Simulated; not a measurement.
**A workflow on HCl (hydrogen chloride)**

We compute a series of 88 runs (HF/STO-3G, UHF/STO-3G, HF/3-21G, UHF/3-21G, HF/6-31G*, UHF/6-31G*, B3LYP/6-31G*, UB3LYP/6-31G*, and more) of ClH. 

Program for the calculation: unnamed code.

**What was measured.**

NIST CCCBDB quotes, for the gas: adiabatic ionisation energy 12.74 eV.

The results are compared with them further down.

## 1. The system as given

HCl: 2 atoms, total charge 0, spin state singlet. As SMILES, `Cl`. The coordinates come from a PBE0-D4/def2-TZVP relaxation. The run starts from this shape.

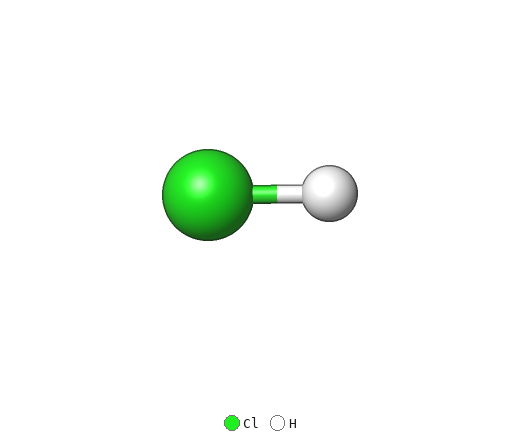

Viewed from a chosen angle; chlorine green, hydrogen white.

## 2. A geometry optimisation at HF/STO-3G (run 1)

Input file input.yaml:

```yaml
crystal:
  periodic: [false, false, false]
  atoms:
    - {symbol: Cl, position_ang: [0.546000, -0.178500, 0.280800]}
    - {symbol: H, position_ang: [-0.546000, 0.178500, -0.280800]}
basis:
  gaussian:
    orbitals: STO-3G
hamiltonian:
  xc: hf
relax:
  f_tol: 0.002
output: {orbitals: {seedname: orbitals}}
```

Launch:

```console
$ dft run input.yaml --threads 1 --pin off --max-ram 3480MiB --events-out events.jsonl --progress --plain --runs-dir runs
```

Output:

```text
Warning: RAYON_NUM_THREADS=1 ignored (pool sized by the plan → 1); use --threads N
The last accepted step is kept in runs//last_step.txt (removed where the run ends without a failure and the disk answers)
[... 37 lines left out ...]
Total energy: -12384.88180512 eV, -455.1360115636 hartree
[... 2 lines left out ...]
Dipole moment:    -0.313791     0.102586    -0.161378 e Å
```

It took 0.24 s on 1 thread of Arm Neoverse V2, shared host.

Steps, from the record of the run:

```tsv
step	energy from the first frame kept (eV)	largest force (eV/Å)
1	0.0000	1.5375
2	-0.0250	0.2661
3	-0.0258	0.0076
4	-0.0258	0.0000
```

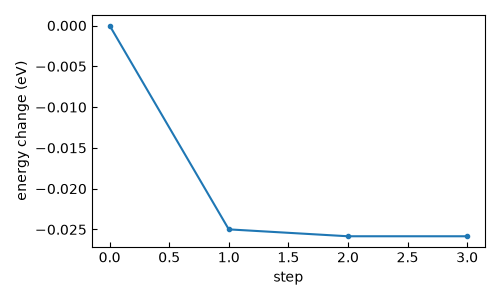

Energy along the run.

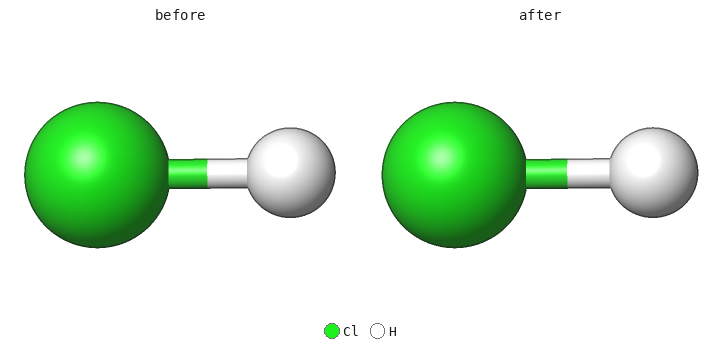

Before and after, at one scale.

After the run. Bond lengths: Cl1–H2 1.313 Å.

## 3. The harmonic vibrations at HF/STO-3G (run 2)

Input file run.yaml:

```yaml
crystal:
  periodic: [false, false, false]
  atoms:
    - {symbol: Cl, position_ang: [0.560750, -0.183322, 0.288386]}
    - {symbol: H, position_ang: [-0.560750, 0.183322, -0.288386]}
basis:
  gaussian: {orbitals: STO-3G}
hamiltonian: {xc: hf}
phonons: {temperatures: {t_min: 298.15, t_max: 298.15, t_step: 1}}
```

Launch:

```console
$ dft run run.yaml --threads 1 --pin off --max-ram 3480MiB --events-out events.jsonl --progress --plain --runs-dir runs
```

Output:

```text
Warning: RAYON_NUM_THREADS=1 ignored (pool sized by the plan → 1); use --threads N
[... 76 lines left out ...]
Total energy: -12384.88180512 eV, -455.1360115636 hartree
[... 2 lines left out ...]
Dipole moment:    -0.313792     0.102586    -0.161379 e Å
Vibrations: 3371.63 cm⁻¹, zero-point energy 0.209014 eV
```

Run time: 0.3 s. Hardware: 1 thread of Arm Neoverse V2, shared host.

Runs 3 to 43 aren't shown in full; the table further down has their settings and results.

## 4. The doublet cation: a geometry optimisation at U-wB97M-V/def2-TZVPD (run 44)

Input file molecule.yaml:

```yaml
crystal:
  periodic: [false, false, false]
  atoms:
    - {symbol: Cl, position_ang: [0.546083, -0.178527, 0.280843]}
    - {symbol: H, position_ang: [-0.546083, 0.178527, -0.280843]}
basis:
  gaussian:
    orbitals: def2-TZVPD
total_charge: 1
magnetization:
  spin_polarized: true
  initial_magnetization: 1
hamiltonian:
  xc: {name: wB97M-V}
relax: {}
```

Launch:

```console
$ dft run molecule.yaml --threads 1 --pin off --max-ram 3480MiB --events-out events.jsonl --progress --plain --runs-dir runs
```

Output (excerpt; [...] marks lines left out):

```text
Warning: RAYON_NUM_THREADS=1 ignored (pool sized by the plan → 1); use --threads N
[... 1 set-up line as earlier in the session ...]
[... 25 lines left out ...]
331 factors; their error is unknown
[... 10 lines left out ...]
331 factors; their error is unknown
[... 7 lines left out ...]
331 factors; their error is unknown
[... 6 lines left out ...]
331 factors; their error is unknown
[... 6 lines left out ...]
331 factors; their error is unknown
[... 4 lines left out ...]
Total energy: -12526.03634383 eV, -460.3233451834 hartree
[... 2 lines left out ...]
Dipole moment:    -0.273081     0.089277    -0.140442 e Å
```

It took 12 s on 1 thread of Arm Neoverse V2, shared host; peak memory 0.14 GiB.

Steps, from the record of the run:

```tsv
step	energy from the first frame kept (eV)	largest force (eV/Å)
1	0.0000	1.1824
2	-0.0184	0.5276
3	-0.0234	0.0343
4	-0.0234	0.0001
```

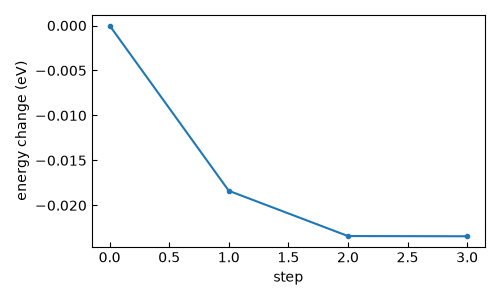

Energy along the run.

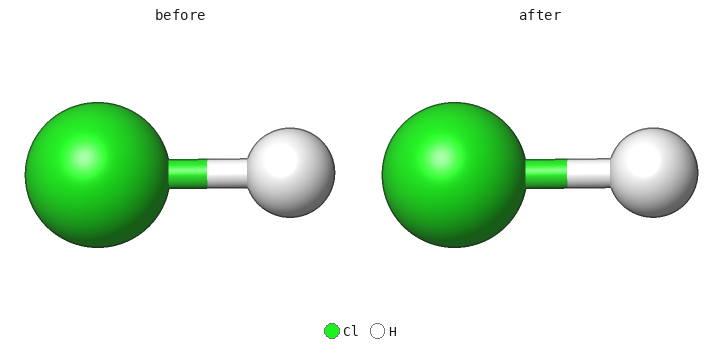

Before and after, at one scale.

After the run. Bond lengths: Cl1–H2 1.320 Å.

Runs 45 to 87 aren't shown in full; the table further down has their settings and results.

## 5. The doublet cation: a structure relaxation at UCCSD(T)/cc-pVDZ (run 88)

Input file input.yaml:

```yaml
basis:
  gaussian:
    orbitals: cc-pVDZ
crystal:
  periodic: [false, false, false]
  atoms:
    - {symbol: Cl, position_ang: [0.550727, -0.180045, 0.283231]}
    - {symbol: H, position_ang: [-0.550727, 0.180045, -0.283231]}
total_charge: 1
magnetization:
  spin_polarized: true
  initial_magnetization: 1
correlation:
  method: ccsd_t
accuracy: high
scf:
  omitted_lower_state_checks: [cluster_reference]
relax: {}
```

Launch:

```console
$ dft run input.yaml --threads 1 --pin off --max-ram 3480MiB --events-out events.jsonl --progress --plain --runs-dir runs
```

Output:

```text
Warning: RAYON_NUM_THREADS=1 ignored (pool sized by the plan → 1); use --threads N
[... 1 set-up line as earlier in the session ...]
[... 12 lines left out ...]
5 core orbitals not correlated: weight in the atoms' cores, before any rotation towards them, 1.000 or more for the frozen orbitals, at most 0.000 for the correlated occupied ones
[... 83 lines left out ...]
5 core orbitals not correlated: weight in the atoms' cores, before any rotation towards them, 1.000 or more for the frozen orbitals, at most 0.000 for the correlated occupied ones
[... 55 lines left out ...]
Dipole moment:    -0.302862     0.099013    -0.155758 e Å
Checks for a lower state left out: cluster_reference
```

It took 3 s on 1 thread of Arm Neoverse V2, shared host.

Steps, from the record of the run:

```tsv
step	energy from the first frame kept (eV)	largest force (eV/Å)
1	0.0000	1.1455
2	-0.0174	0.4612
3	-0.0211	0.0276
4	-0.0211	0.0004
```

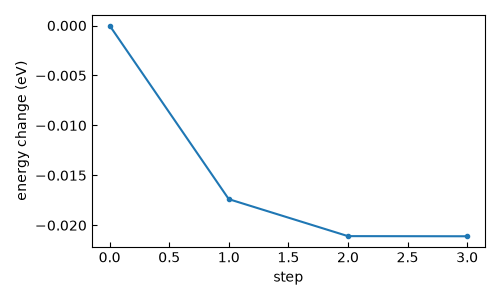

Energy along the run.

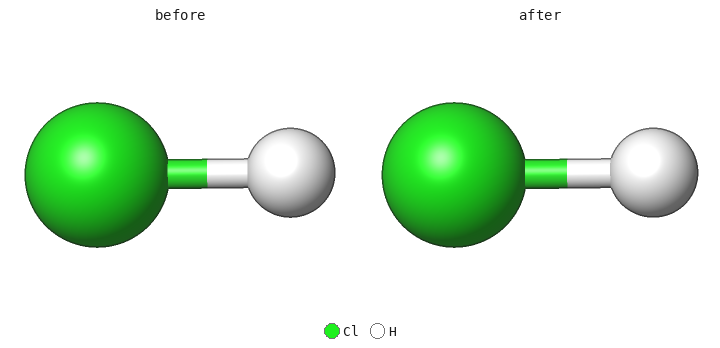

Before and after, at one scale.

After the run. Bond lengths: Cl1–H2 1.328 Å.

## 6. All runs side by side

```tsv
run	level	task	walk f tol	partner	energy (Eh)	wall time
1	HF/STO-3G	optimise	0.002	base	-455.136012	0.24 s
2	HF/STO-3G	frequencies	–	base	-455.136012	0.3 s
3	UHF/STO-3G	energy	–	cation	-454.731761	0.04 s
4	UHF/STO-3G	optimise	–	cation	-454.736069	0.28 s
5	HF/3-21G	optimise	0.002	base	-457.869431	0.24 s
6	HF/3-21G	frequencies	–	base	-457.869431	0.42 s
7	UHF/3-21G	energy	–	cation	-457.433615	0.06 s
8	UHF/3-21G	optimise	–	cation	-457.434262	0.34 s
9	HF/6-31G* (Cartesian functions)	optimise	0.002	base	-460.059976	0.52 s
10	HF/6-31G* (Cartesian functions)	frequencies	–	base	-460.059976	0.9 s
11	UHF/6-31G* (Cartesian functions)	energy	–	cation	-459.633517	0.08 s
12	UHF/6-31G* (Cartesian functions)	optimise	–	cation	-459.633971	0.54 s
13	B3LYP/6-31G* (Cartesian functions)	optimise	0.002	base	-460.795697	1.1 s
14	B3LYP/6-31G* (Cartesian functions)	frequencies	–	base	-460.795697	2 s
15	UB3LYP/6-31G* (Cartesian functions)	energy	–	cation	-460.327837	0.34 s
16	UB3LYP/6-31G* (Cartesian functions)	optimise	–	cation	-460.328455	1.6 s
17	PBE/def2-SVP	optimise	0.002	base	-460.461219	0.85 s
18	PBE/def2-SVP	frequencies	–	base	-460.461219	1.4 s
19	UPBE/def2-SVP	energy	–	cation	-460.000624	0.32 s
20	UPBE/def2-SVP	optimise	–	cation	-460.001649	1.5 s
21	MP2/6-31G* (Cartesian functions)	optimise	0.002	base	-460.192356	0.46 s
22	MP2/6-31G* (Cartesian functions)	frequencies	–	base	-460.192356	1.1 s
23	UMP2/6-31G* (Cartesian functions)	energy	–	cation	-459.741822	0.1 s
24	UMP2/6-31G* (Cartesian functions)	optimise	–	cation	-459.742318	0.7 s
25	MP2/cc-pVTZ	optimise	0.002	base	-460.309448	0.91 s
26	MP2/cc-pVTZ	frequencies	–	base	-460.309448	2.5 s
27	UMP2/cc-pVTZ	energy	–	cation	-459.843542	0.2 s
28	UMP2/cc-pVTZ	optimise	–	cation	-459.844382	1.6 s
29	BLYP/cc-pVTZ	optimise	0.002	base	-460.820194	1.4 s
30	BLYP/cc-pVTZ	frequencies	–	base	-460.820194	2.8 s
31	UBLYP/cc-pVTZ	energy	–	cation	-460.358211	0.62 s
32	UBLYP/cc-pVTZ	optimise	–	cation	-460.359131	2.8 s
33	HF/cc-pVTZ	optimise	0.002	base	-460.106842	0.72 s
34	HF/cc-pVTZ	frequencies	–	base	-460.106842	1.5 s
35	UHF/cc-pVTZ	energy	–	cation	-459.682898	0.14 s
36	UHF/cc-pVTZ	optimise	–	cation	-459.683688	0.89 s
37	r2SCAN/def2-TZVP	optimise	0.002	base	-460.784737	2.3 s
38	r2SCAN/def2-TZVP	frequencies	–	base	-460.784737	4.8 s
39	U-r2SCAN/def2-TZVP	energy	–	cation	-460.318363	1.5 s
40	U-r2SCAN/def2-TZVP	optimise	–	cation	-460.319269	5.7 s
41	wB97M-V/def2-TZVPD	optimise	0.002	base	-460.790702	5.7 s
42	wB97M-V/def2-TZVPD	frequencies	–	base	-460.790702	12 s
43	U-wB97M-V/def2-TZVPD	energy	–	cation	-460.322484	2.2 s
44	U-wB97M-V/def2-TZVPD	optimise	–	cation	-460.323345	12 s
45	PBE0/aug-cc-pVTZ	optimise	0.002	base	-460.673423	2.3 s
46	PBE0/aug-cc-pVTZ	frequencies	–	base	-460.673423	5.4 s
47	UPBE0/aug-cc-pVTZ	energy	–	cation	-460.206461	0.8 s
48	UPBE0/aug-cc-pVTZ	optimise	–	cation	-460.207387	4.8 s
49	CCSD/cc-pVDZ	optimise	0.002	base	-460.252270	1.4 s
50	CCSD/cc-pVDZ	frequencies	–	base	-460.252270	3.9 s
51	UCCSD/cc-pVDZ	energy	–	cation	-459.802098	0.36 s
52	UCCSD/cc-pVDZ	optimise	–	cation	-459.802879	2.6 s
53	PBE-D3(BJ)/def2-TZVP	optimise	0.002	base	-460.626651	1.4 s
54	PBE-D3(BJ)/def2-TZVP	frequencies	–	base	-460.626651	2.3 s
55	UPBE-D3(BJ)/def2-TZVP	energy	–	cation	-460.160996	0.5 s
56	UPBE-D3(BJ)/def2-TZVP	optimise	–	cation	-460.161947	2.3 s
57	B3LYP-D4/def2-TZVP	optimise	0.002	base	-460.835430	1.2 s
58	B3LYP-D4/def2-TZVP	frequencies	–	base	-460.835430	2.6 s
59	UB3LYP-D4/def2-TZVP	energy	–	cation	-460.367017	0.44 s
60	UB3LYP-D4/def2-TZVP	optimise	–	cation	-460.367931	2.4 s
61	SVWN5/def2-TZVP	optimise	0.002	base	-459.318602	0.98 s
62	SVWN5/def2-TZVP	frequencies	–	base	-459.318602	1.8 s
63	USVWN5/def2-TZVP	energy	–	cation	-458.843343	0.44 s
64	USVWN5/def2-TZVP	optimise	–	cation	-458.844442	1.7 s
65	MP2/aug-cc-pVDZ	optimise	0.002	base	-460.251823	0.97 s
66	MP2/aug-cc-pVDZ	frequencies	–	base	-460.251823	2.6 s
67	UMP2/aug-cc-pVDZ	energy	–	cation	-459.788351	0.2 s
68	UMP2/aug-cc-pVDZ	optimise	–	cation	-459.789166	1.5 s
69	B2PLYP/cc-pVTZ	optimise	0.002	base	-460.694410	2.5 s
70	B2PLYP/cc-pVTZ	frequencies	–	base	-460.694410	10 s
71	UB2PLYP/cc-pVTZ	energy	–	cation	-460.229272	0.62 s
72	UB2PLYP/cc-pVTZ	optimise	–	cation	-460.230145	7.2 s
73	CCSD(T)/cc-pVTZ	optimise	0.002	base	-460.337216	6.9 s
74	CCSD(T)/cc-pVTZ	frequencies	–	base	-460.337216	21 s
75	UCCSD(T)/cc-pVTZ	energy	–	cation	-459.874499	1.3 s
76	UCCSD(T)/cc-pVTZ	optimise	–	cation	-459.875330	22 s
77	wB97X-V/def2-TZVP	optimise	0.002	base	-460.747714	3.9 s
78	wB97X-V/def2-TZVP	frequencies	–	base	-460.747714	8.4 s
79	U-wB97X-V/def2-TZVP	energy	–	cation	-460.279777	1.4 s
80	U-wB97X-V/def2-TZVP	optimise	–	cation	-460.280673	7.5 s
81	CCSD(T)/def2-TZVP	optimise	0.002	base	-460.323703	4.8 s
82	CCSD(T)/def2-TZVP	frequencies	–	base	-460.323703	15 s
83	UCCSD(T)/def2-TZVP	energy	–	cation	-459.862161	0.88 s
84	UCCSD(T)/def2-TZVP	optimise	–	cation	-459.862990	14 s
85	CCSD(T)/cc-pVDZ	optimise	0.002	base	-460.254636	1.8 s
86	CCSD(T)/cc-pVDZ	frequencies	–	base	-460.254636	4.2 s
87	UCCSD(T)/cc-pVDZ	energy	–	cation	-459.804174	0.4 s
88	UCCSD(T)/cc-pVDZ	optimise	–	cation	-459.804949	3 s
```

## 7. Outcome

| quantity | value |
| --- | --- |
| doublet cation, run 88: total energy at the end | -459.80495 Eh |
| doublet cation, run 88: correlation energy (5 core orbitals frozen) | -140.0 mEh |
| doublet cation, run 88: bond length | 1.328 Å |
| doublet cation, run 88: (T) correction | -2.07 mEh |
| doublet cation, run 88: ⟨S²⟩ of the reference determinant | 0.758 |
| doublet cation, run 88: T1 diagnostic | 0.007 |
| vertical ionisation energy (to the doublet cation), MP2/6-31G* | 12.260 eV |
| vertical ionisation energy (to the doublet cation), r2SCAN/def2-TZVP | 12.691 eV |
| vertical ionisation energy (to the doublet cation), PBE0/aug-cc-pVTZ | 12.707 eV |
| adiabatic ionisation energy (to the doublet cation, no zero-point term), HF/3-21G | 11.842 eV |
| adiabatic ionisation energy (to the doublet cation, no zero-point term), PBE/def2-SVP | 12.506 eV |
| adiabatic ionisation energy (to the doublet cation, no zero-point term), r2SCAN/def2-TZVP | 12.666 eV |
| adiabatic ionisation energy (to the doublet cation, no zero-point term), B2PLYP/cc-pVTZ | 12.633 eV |
| adiabatic ionisation energy (to the doublet cation, no zero-point term), wB97X-V/def2-TZVP | 12.709 eV |

What this shows: At MP2/6-31G*: the vertical ionisation energy comes to 12.26 eV (1183 kJ/mol). At r2SCAN/def2-TZVP: removing an electron at fixed nuclei costs 12.69 eV (1224 kJ/mol). At PBE0/aug-cc-pVTZ: removing an electron at fixed nuclei costs 12.71 eV (1226 kJ/mol). At HF/3-21G: the adiabatic ionisation energy (to the doublet cation, no zero-point term) is 11.84 eV (273 kcal/mol). The measured adiabatic value is 12.74 eV (NIST CCCBDB), which includes the change in zero-point energy. At PBE/def2-SVP: the adiabatic ionisation energy (to the doublet cation, no zero-point term) is 12.51 eV (1207 kJ/mol). Totals of different functionals can't be ranked against each other. In runs 1, 2, 3, 4 the basis is minimal, so the values are rough. All runs together took 4.3 min, the longest 22 s.
